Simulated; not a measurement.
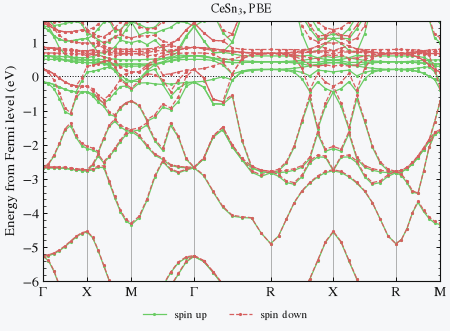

Band structure. Energies are counted from the Fermi level. The path runs straight from each named point to the next.

Q: What lattice type does the k path imply?

A: A simple cubic lattice: the path Γ–X–M–Γ–R–X–R–M runs through the special points of its Brillouin zone.

Calculation on CeSn₃, space group Pm-3m, 4 atoms in the cell; a = 4.71 Å, b = 4.71 Å, c = 4.71 Å, α = 90.00°, β = 90.00°, γ = 90.00°.

Method: DFT, PBE, all-electron PAW with datasets made for the crystal, scalar-relativistic, spin-polarised, 9×9×9 k mesh, Fermi-Dirac smearing of 0.05 eV.

Q: Is there a gap at the Fermi level?

A: A metal: 3 spin-up and 3 spin-down bands cross the Fermi level along this path.

The run may have settled in a state above the lowest, so this need not be the ground state.

Time and hardware: the run behind this (4 atoms in its input) took 2.2 min (wall time) on one thread (processor not recorded). The program was a development build.
